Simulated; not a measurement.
# Monolayer GeS in a field along the normal: induced dipole (PBEsol)

A gate puts a field across monolayer GeS. How large is the induced dipole, and what happens to the gap?

All values are computed: unnamed code, PBEsol, plane waves, no spin–orbit coupling; sawtooth field with a dipole correction, atoms held at their zero-field places, cell area 15.67 Å². The field is the one in the vacuum. Energy changes count from the zero-field run.

```
field (V/Å)  dipole (e·Å)  energy change (meV)  gap on the path (eV)
       0.05         0.021                 -0.5                  1.44
        0.1         0.042                 -2.1                  1.44
        0.2         0.084                 -8.4                  1.44
        0.3             ?                    ?                     ?
        0.4         0.168                -33.5                  1.44
```

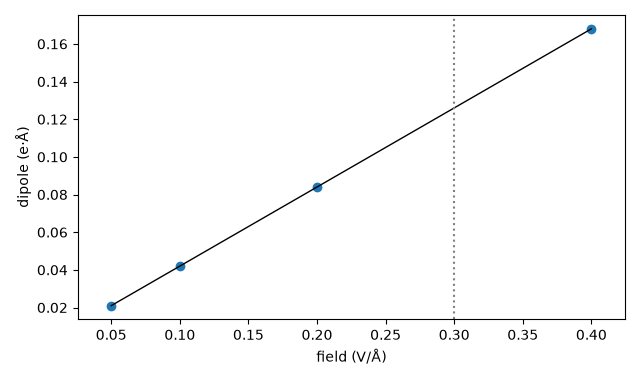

The shown rows (points), the fit (line) and the place of the withheld row (dotted).

**Fit.** A least-squares line through the shown values, as rounded, is dipole = 0.000 + 0.42 × field (V/Å); it misses them by 0.000 e·Å at most. The fit misses the rows by 0.000 e·Å on average, and their plain mean by 0.047 e·Å, so the fit does better. The slope is the electronic polarisability of the cell, α = 0.42 e·Å²/V. It also sets the energy, −αF²/2 for a sheet without a dipole of its own: -33.6 meV at 0.4 V/Å. From the weakest to the strongest field the gap on the path changes by +0.00 eV.

**The withheld row.** The prediction is 0.000 + 0.42 × (0.3) = 0.126 e·Å. The run gave dipole 0.126 e·Å, energy change -18.8 meV, gap on the path 1.44 eV. The miss in dipole is +0.000 e·Å, within the scatter of the fitted rows. The mean of the shown rows would have missed by +0.047 e·Å.

Ions don't move, so the lattice part of the screening is missing; semilocal functionals overestimate polarisabilities somewhat.

Measured cost of this study's runs, whether or not they are used above (GeS, 4 atoms, cutoff 420 eV), all on 4 threads of Arm Neoverse V2, shared host:

| run | level | k-mesh | runs | wall time |
| --- | --- | --- | --- | --- |
| relaxation of atoms | PBEsol+D3(BJ) | 6×6×1 | 1 | 6.5 s |
| SCF, states at listed k-points and DOS | PBEsol | 8×6×1 | 1 | 10 s |
| SCF and bands | PBEsol | 8×6×1 | 5 | 10 to 11 s each |

[Logs are printed without paths, hosts, clocks, repeated set-up lines and the standing remarks that a program may print on its own settings, such as how far it seeks lower states.]
